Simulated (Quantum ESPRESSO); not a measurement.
**Collinear magnetic orders of FeO (Wuestite) with Quantum ESPRESSO**

Does FeO (Wuestite) prefer parallel or opposed moments, or none?

Method: PBEsol; plane waves with GBRV 1.5 PBEsol potentials, no spin-orbit coupling, in Quantum ESPRESSO 7.5.

The database entry behind the starting cell differs from later determinations by our own check (inexact against later determinations), so it need not match the best structure at ambient conditions.

### 1. The starting structure

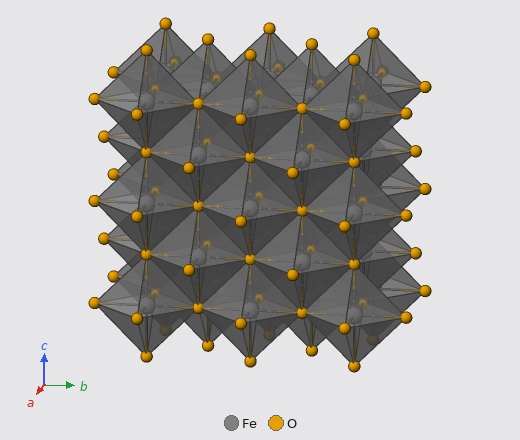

The cell as given, slightly off an axis (iron grey, oxygen orange). 1×2×2 cells are drawn. This picture shows the conventional cell, with its axes. Some periodic images of atoms are drawn too.

The cell comes from the Crystallography Open Database.

### 2. Run 1 (ferro +)

The signs are those of the starting moments on the seeded atoms, the atoms that are given a moment.

File pw.in:

```
&CONTROL
  calculation = 'scf'
  prefix = 'pwscf'
  outdir = './tmp'
  pseudo_dir = './pseudo'
  disk_io = 'nowf'
/
&SYSTEM
  ibrav = 0
  celldm(1) = 8
  nat = 2
  ntyp = 2
  ecutwfc = 40
  ecutrho = 280
  nbnd = 20
  occupations = 'smearing'
  smearing = 'fd'
  degauss = 0.00367493
  nspin = 2
  starting_magnetization(1) = 0.25
  starting_magnetization(2) = 0
/
&ELECTRONS
  conv_thr = 4d-09
  electron_maxstep = 150
  mixing_beta = 0.3
/
ATOMIC_SPECIES
Fe     55.8450 fe_pbesol_v1.5.uspp.F.UPF
O      15.9990 o_pbesol_v1.2.uspp.F.UPF
CELL_PARAMETERS alat
   0.0000000000000    0.5091394611273    0.5091394611273
   0.5091394611273    0.0000000000000    0.5091394611273
   0.5091394611273    0.5091394611273    0.0000000000000
ATOMIC_POSITIONS crystal
Fe      0.0000000000    0.0000000000    0.0000000000
O       0.5000000000    0.5000000000    0.5000000000
K_POINTS automatic
8 8 8 0 0 0
```

Launch:

```console
OMP_NUM_THREADS=1 mpirun -n 4 pw.x -nk 4 -in pw.in > pw.out
```

The program printed:

```text
Program PWSCF v.7.5 starts

     Message from routine setup:
     using ibrav=0 with symmetry is DISCOURAGED, use correct ibrav instead

     K-points division:     npool     =       4
     Subspace diagonalization in iterative solution of the eigenvalue problem:

     G-vector sticks info
     --------------------
     sticks:   dense  smooth     PW     G-vecs:    dense   smooth      PW
     Sum         649     367    121                10777     4645     893

     Using Slab Decomposition

     bravais-lattice index     =            0
     lattice parameter (alat)  =       8.0000  a.u.
     unit-cell volume          =     135.1482 (a.u.)^3
     number of atoms/cell      =            2
     number of atomic types    =            2
     number of electrons       =        22.00
     number of Kohn-Sham states=           20
     kinetic-energy cutoff     =      40.0000  Ry
     charge density cutoff     =     280.0000  Ry
     scf convergence threshold =      4.0E-09
     mixing beta               =       0.3000
     number of iterations used =            8  plain     mixing
     Exchange-correlation= SLA  PW   PSX  PSC
                           (   1   4  10   8   0   0   0)

     celldm(1)=   8.000000  celldm(2)=   0.000000  celldm(3)=   0.000000
     celldm(4)=   0.000000  celldm(5)=   0.000000  celldm(6)=   0.000000

     crystal axes: (cart. coord. in units of alat)
               a(1) = (   0.000000   0.509139   0.509139 )
               a(2) = (   0.509139   0.000000   0.509139 )
               a(3) = (   0.509139   0.509139   0.000000 )

     reciprocal axes: (cart. coord. in units 2 pi/alat)
               b(1) = ( -0.982049  0.982049  0.982049 )
               b(2) = (  0.982049 -0.982049  0.982049 )
               b(3) = (  0.982049  0.982049 -0.982049 )

     PseudoPot. # 1 for Fe read from file:
     fe_pbesol_v1.5.uspp.F.UPF
     Pseudo is Ultrasoft + core correction, Zval = 16.0
     Generated by new atomic code, or converted to UPF format
     Using radial grid of  861 points,  6 beta functions with:
                l(1) =   0
                l(2) =   0
                l(3) =   1
                l(4) =   1
                l(5) =   2
                l(6) =   2
     Q(r) pseudized with  8 coefficients,  rinner =    1.000   1.000   1.000
                                                       1.000   1.000

     PseudoPot. # 2 for O  read from file:
     o_pbesol_v1.2.uspp.F.UPF
     Pseudo is Ultrasoft + core correction, Zval =  6.0
     Generated by new atomic code, or converted to UPF format
     Using radial grid of  737 points,  5 beta functions with:
                l(1) =   0
                l(2) =   0
                l(3) =   1
                l(4) =   1
                l(5) =   2
     Q(r) pseudized with  8 coefficients,  rinner =    0.900   0.900   0.900
                                                       0.900   0.900

     atomic species   valence    mass     pseudopotential
     Fe               16.00    55.84500     Fe( 1.00)
     O                 6.00    15.99900     O ( 1.00)

     Starting magnetic structure
     atomic species   magnetization
     Fe              0.250
     O               0.000

     48 Sym. Ops., with inversion, found

   Cartesian axes

     site n.     atom                  positions (alat units)
         1        Fe     tau(   1) = (   0.0000000   0.0000000   0.0000000  )
         2        O      tau(   2) = (   0.5091395   0.5091395   0.5091395  )

     number of k points=    29  Fermi-Dirac smearing, width (Ry)=  0.0037
                       cart. coord. in units 2pi/alat
        k(    1) = (   0.0000000   0.0000000   0.0000000), wk =   0.0019531
        k(    2) = (   0.1227561   0.1227561  -0.1227561), wk =   0.0156250
        k(    3) = (   0.2455123   0.2455123  -0.2455123), wk =   0.0156250
        k(    4) = (   0.3682684   0.3682684  -0.3682684), wk =   0.0156250
        k(    5) = (  -0.4910246  -0.4910246   0.4910246), wk =   0.0078125
        [... 24 further k-points ...]

     Dense  grid:    10777 G-vectors     FFT dimensions: (  32,  32,  32)

     Smooth grid:     4645 G-vectors     FFT dimensions: (  24,  24,  24)

     Check: negative core charge=   -0.000047
     Generating pointlists ...
     new r_m :   0.2100 (alat units)  1.6802 (a.u.) for type    1
     new r_m :   0.2100 (alat units)  1.6802 (a.u.) for type    2

     Initial potential from superposition of free atoms

     starting charge      21.0000, renormalised to      22.0000
     Starting wfcs are   17 randomized atomic wfcs +    3 random wfcs

     Self-consistent Calculation

     iteration #  1     ecut=    40.00 Ry     beta= 0.30
     Davidson diagonalization with overlap
     ethr =  1.00E-02,  avg # of iterations =  5.3

     total energy              =    -282.24573279 Ry
     estimated scf accuracy    <       0.64598009 Ry

     total magnetization       =     4.11 Bohr mag/cell
     absolute magnetization    =     4.11 Bohr mag/cell

     iteration #  2     ecut=    40.00 Ry     beta= 0.30
     Davidson diagonalization with overlap
     ethr =  2.94E-03,  avg # of iterations =  1.8

     total energy              =    -282.38507877 Ry
     estimated scf accuracy    <       0.09993555 Ry

     total magnetization       =     3.85 Bohr mag/cell
     absolute magnetization    =     3.85 Bohr mag/cell

     iteration #  3     ecut=    40.00 Ry     beta= 0.30
     Davidson diagonalization with overlap
     ethr =  4.54E-04,  avg # of iterations =  1.5

     total energy              =    -282.40406898 Ry
     estimated scf accuracy    <       0.00993344 Ry

     total magnetization       =     4.00 Bohr mag/cell
     absolute magnetization    =     4.00 Bohr mag/cell

     [... further iterations left out ...]

     iteration #  7     ecut=    40.00 Ry     beta= 0.30
     Davidson diagonalization with overlap
     ethr =  1.16E-07,  avg # of iterations =  2.0

     total energy              =    -282.40732544 Ry
     estimated scf accuracy    <       0.00000114 Ry

     total magnetization       =     4.00 Bohr mag/cell
     absolute magnetization    =     4.02 Bohr mag/cell

     iteration #  8     ecut=    40.00 Ry     beta= 0.30
     Davidson diagonalization with overlap
     ethr =  5.19E-09,  avg # of iterations =  1.6

     total energy              =    -282.40732618 Ry
     estimated scf accuracy    <       0.00000026 Ry

     total magnetization       =     4.00 Bohr mag/cell
     absolute magnetization    =     4.02 Bohr mag/cell

     iteration #  9     ecut=    40.00 Ry     beta= 0.30
     Davidson diagonalization with overlap
     ethr =  1.19E-09,  avg # of iterations =  2.0

     total energy              =    -282.40732633 Ry
     estimated scf accuracy    <       0.00000003 Ry

     total magnetization       =     4.00 Bohr mag/cell
     absolute magnetization    =     4.02 Bohr mag/cell

     iteration # 10     ecut=    40.00 Ry     beta= 0.30
     Davidson diagonalization with overlap
     ethr =  1.50E-10,  avg # of iterations =  1.4

     Magnetic moment per site  (integrated on atomic sphere of radius R)
     atom   1 (R=0.210)  charge= 13.5344  magn=  3.4565
     atom   2 (R=0.210)  charge=  5.8112  magn=  0.3234

     End of self-consistent calculation

     [... lines left out ...]
     the Fermi energy is    14.3926 ev

!    total energy              =    -282.40732644 Ry
     estimated scf accuracy    <          1.0E-09 Ry
     smearing contrib. (-TS)   =      -0.00095406 Ry
     internal energy E=F+TS    =    -282.40637238 Ry

     The total energy is F=E-TS. E is the sum of the following terms:
     one-electron contribution =    -136.51877321 Ry
     hartree contribution      =      80.35521987 Ry
     xc contribution           =     -36.21526302 Ry
     ewald contribution        =    -190.02755602 Ry

     total magnetization       =     4.00 Bohr mag/cell
     absolute magnetization    =     4.02 Bohr mag/cell

     convergence has been achieved in  10 iterations

=------------------------------------------------------------------------------=
   JOB DONE.
=------------------------------------------------------------------------------=
```

Run time: 3.1 s. Hardware: 4 MPI ranks of Intel Xeon 6975P-C (Granite Rapids), shared host; peak memory 0.27 GiB.

Spin moment in the atom's sphere by atom:

```
atom  spin moment in the atom's sphere (μB)
 Fe1                                   3.46
  O2                                   0.32
```

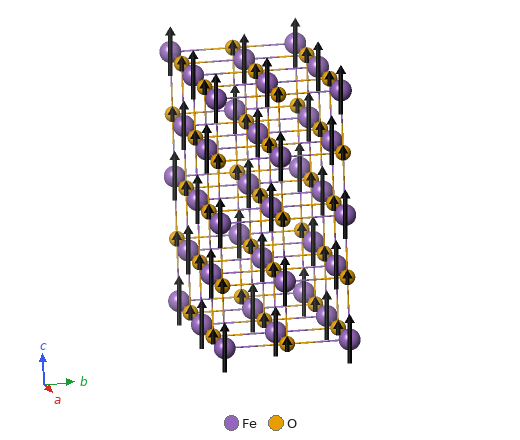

Spin moment in the atom's sphere as arrows, the longest 3.46 μB. Up and down stand for the sign. Arrows give size and sign along the axis of quantisation, drawn up and down the page. Each arrow also spans its atom, so small moments look longer than they are. 2×1×2 conventional cells are drawn. Some periodic images of atoms are drawn too.

Read from the output:

```yaml
smearing_term_ts: 0.01298 eV
magnetization: 4.004 μB
absolute_magnetization: 4.016 μB
final_state: ferromagnetic
```

### 3. Run 2, typed as antiferro q=(0,1/2,1/2) +−

This order needs a doubled cell of 4 atoms. The wavevector q is in fractions of the reciprocal vectors of the crystal's primitive cell, as the cells of these inputs are built from it; moments change sign between cells as cos(2π q·R).

File pw.in:

```
&CONTROL
  calculation = 'scf'
  prefix = 'pwscf'
  outdir = './tmp'
  pseudo_dir = './pseudo'
  disk_io = 'nowf'
/
&SYSTEM
  ibrav = 0
  celldm(1) = 8
  nat = 4
  ntyp = 3
  ecutwfc = 40
  ecutrho = 280
  nbnd = 31
  occupations = 'smearing'
  smearing = 'fd'
  degauss = 0.00367493
  nspin = 2
  starting_magnetization(1) = 0.25
  starting_magnetization(2) = -0.25
  starting_magnetization(3) = 0
/
&ELECTRONS
  conv_thr = 8d-09
  electron_maxstep = 150
  mixing_beta = 0.3
/
ATOMIC_SPECIES
Fe1    55.8450 fe_pbesol_v1.5.uspp.F.UPF
Fe2    55.8450 fe_pbesol_v1.5.uspp.F.UPF
O      15.9990 o_pbesol_v1.2.uspp.F.UPF
CELL_PARAMETERS alat
   0.0000000000000    0.5091394611273    0.5091394611273
   1.0182789222546    0.0000000000000    1.0182789222546
   1.0182789222546    0.5091394611273    0.5091394611273
ATOMIC_POSITIONS crystal
Fe1     0.0000000000    0.0000000000    0.0000000000
Fe2     0.0000000000    0.5000000000    0.0000000000
O       0.5000000000    0.0000000000    0.5000000000
O       0.5000000000    0.5000000000    0.5000000000
K_POINTS automatic
8 4 8 0 0 0
```

The program printed:

```text
[banner, memory and clock lines left out]
Program PWSCF v.7.5 starts

     Message from routine setup:
     using ibrav=0 with symmetry is DISCOURAGED, use correct ibrav instead

     bravais-lattice index     =            0
     lattice parameter (alat)  =       8.0000  a.u.
     unit-cell volume          =     270.2964 (a.u.)^3
     number of atoms/cell      =            4
     number of atomic types    =            3
     number of electrons       =        44.00
     number of Kohn-Sham states=           31
     kinetic-energy cutoff     =      40.0000  Ry
     charge density cutoff     =     280.0000  Ry
     scf convergence threshold =      8.0E-09
     mixing beta               =       0.3000
     number of iterations used =            8  plain     mixing
     Exchange-correlation= SLA  PW   PSX  PSC
                           (   1   4  10   8   0   0   0)

     celldm(1)=   8.000000  celldm(2)=   0.000000  celldm(3)=   0.000000
     celldm(4)=   0.000000  celldm(5)=   0.000000  celldm(6)=   0.000000

     crystal axes: (cart. coord. in units of alat)
               a(1) = (   0.000000   0.509139   0.509139 )
               a(2) = (   1.018279   0.000000   1.018279 )
               a(3) = (   1.018279   0.509139   0.509139 )

     reciprocal axes: (cart. coord. in units 2 pi/alat)
               b(1) = ( -0.982049  0.982049  0.982049 )
               b(2) = ( -0.000000 -0.982049  0.982049 )
               b(3) = (  0.982049  0.982049 -0.982049 )

     PseudoPot. # 1 for Fe read from file:
     fe_pbesol_v1.5.uspp.F.UPF
     Pseudo is Ultrasoft + core correction, Zval = 16.0

     PseudoPot. # 2 for Fe read from file:
     fe_pbesol_v1.5.uspp.F.UPF
     Pseudo is Ultrasoft + core correction, Zval = 16.0

     PseudoPot. # 3 for O  read from file:
     o_pbesol_v1.2.uspp.F.UPF
     Pseudo is Ultrasoft + core correction, Zval =  6.0

     atomic species   valence    mass     pseudopotential
     Fe1              16.00    55.84500     Fe( 1.00)
     Fe2              16.00    55.84500     Fe( 1.00)
     O                 6.00    15.99900     O ( 1.00)

     Starting magnetic structure
     atomic species   magnetization
     Fe1             0.250
     Fe2            -0.250
     O               0.000

     16 Sym. Ops., with inversion, found

   Cartesian axes

     site n.     atom                  positions (alat units)
         1        Fe1    tau(   1) = (   0.0000000   0.0000000   0.0000000  )
         2        Fe2    tau(   2) = (   0.5091395   0.0000000   0.5091395  )
         3        O      tau(   3) = (   0.5091395   0.5091395   0.5091395  )
         4        O      tau(   4) = (   1.0182789   0.5091395   1.0182789  )

     number of k points=    39  Fermi-Dirac smearing, width (Ry)=  0.0037
                       cart. coord. in units 2pi/alat
        k(    1) = (   0.0000000   0.0000000   0.0000000), wk =   0.0039062
        k(    2) = (   0.1227561   0.1227561  -0.1227561), wk =   0.0312500
        k(    3) = (   0.2455123   0.2455123  -0.2455123), wk =   0.0312500
        k(    4) = (   0.3682684   0.3682684  -0.3682684), wk =   0.0312500
        k(    5) = (  -0.4910246  -0.4910246   0.4910246), wk =   0.0078125
        [... 34 further k-points ...]

     Dense  grid:    21495 G-vectors     FFT dimensions: (  32,  64,  54)

     Smooth grid:     9213 G-vectors     FFT dimensions: (  24,  48,  45)

     Check: negative core charge=   -0.000047
     Generating pointlists ...
     new r_m :   0.2100 (alat units)  1.6802 (a.u.) for type    1
     new r_m :   0.2100 (alat units)  1.6802 (a.u.) for type    2
     new r_m :   0.2100 (alat units)  1.6802 (a.u.) for type    3

     Initial potential from superposition of free atoms

     starting charge      42.0000, renormalised to      44.0000
     Starting wfcs are   34 randomized atomic wfcs

     Self-consistent Calculation

     iteration #  1     ecut=    40.00 Ry     beta= 0.30
     Davidson diagonalization with overlap
     ethr =  1.00E-02,  avg # of iterations =  2.7

     total energy              =    -564.50046809 Ry
     estimated scf accuracy    <       1.16182347 Ry

     total magnetization       =    -0.00 Bohr mag/cell
     absolute magnetization    =     7.74 Bohr mag/cell

     iteration #  2     ecut=    40.00 Ry     beta= 0.30
     Davidson diagonalization with overlap
     ethr =  2.64E-03,  avg # of iterations =  2.1

     total energy              =    -564.74043019 Ry
     estimated scf accuracy    <       0.19624257 Ry

     total magnetization       =     0.01 Bohr mag/cell
     absolute magnetization    =     7.11 Bohr mag/cell

     [... further iterations left out ...]

     iteration # 12     ecut=    40.00 Ry     beta= 0.30
     Davidson diagonalization with overlap
     ethr =  1.07E-10,  avg # of iterations =  2.1

     total energy              =    -564.77827386 Ry
     estimated scf accuracy    <       0.00000004 Ry

     total magnetization       =    -0.00 Bohr mag/cell
     absolute magnetization    =     7.47 Bohr mag/cell

     iteration # 13     ecut=    40.00 Ry     beta= 0.30
     Davidson diagonalization with overlap
     ethr =  9.16E-11,  avg # of iterations =  1.0

     Magnetic moment per site  (integrated on atomic sphere of radius R)
     atom   1 (R=0.210)  charge= 13.5484  magn=  3.3680
     atom   2 (R=0.210)  charge= 13.5484  magn= -3.3680
     atom   3 (R=0.210)  charge=  5.8065  magn= -0.1116
     atom   4 (R=0.210)  charge=  5.8065  magn=  0.1116

     End of self-consistent calculation

     [... lines left out ...]
     the Fermi energy is    14.5223 ev

!    total energy              =    -564.77827389 Ry
     estimated scf accuracy    <          5.1E-10 Ry
     smearing contrib. (-TS)   =      -0.00393124 Ry
     internal energy E=F+TS    =    -564.77434266 Ry

     The total energy is F=E-TS. E is the sum of the following terms:
     one-electron contribution =    -273.25253603 Ry
     hartree contribution      =     160.95464150 Ry
     xc contribution           =     -72.42133609 Ry
     ewald contribution        =    -380.05511204 Ry

     total magnetization       =     0.00 Bohr mag/cell
     absolute magnetization    =     7.47 Bohr mag/cell

     convergence has been achieved in  13 iterations
```

Elapsed: 15 s, on 4 MPI ranks; peak memory 0.43 GiB; 59 s of CPU time.

Spin moment in the atom's sphere by atom:

```
atom  spin moment in the atom's sphere (μB)
 Fe1                                   3.37
 Fe2                                  -3.37
  O3                                  -0.11
  O4                                   0.11
```

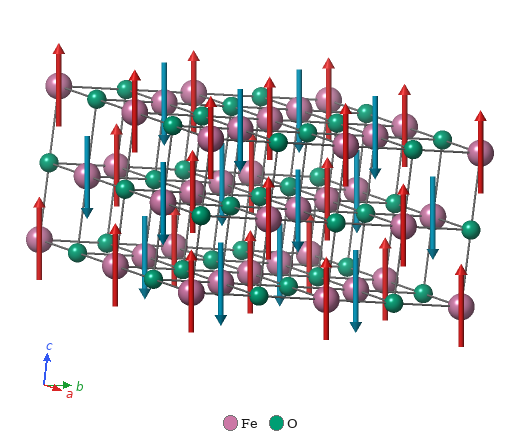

Spin moment in the atom's sphere as arrows, the longest 3.37 μB. Up and down stand for the sign. Arrows give size and sign along the axis of quantisation, drawn up and down the page. The two directions have two colours. 2×2×1 conventional cells are drawn. Some periodic images of atoms are drawn too.

Read from the output:

```
smearing term TS       : 0.05349 eV
magnetization          : 0 μB
absolute magnetization : 7.468 μB
final state            : antiferromagnetic
```

[end of part 1 of 2]

[Logs and program files are shortened in this print: banners, set-up blocks, solver, clock and traceback lines can be left out without a mark of their own.]

[Logs are printed without paths, hosts, clocks, repeated set-up lines and the standing remarks that a program may print on its own settings, such as how far it seeks lower states.]

[Hosts, paths, dates, database ids (printed as entryN), source tags and the programs' standing remarks are cut or masked in the printed files.]

[Where a cell is said to come from a database of computed structures, the database is the Materials Project.]
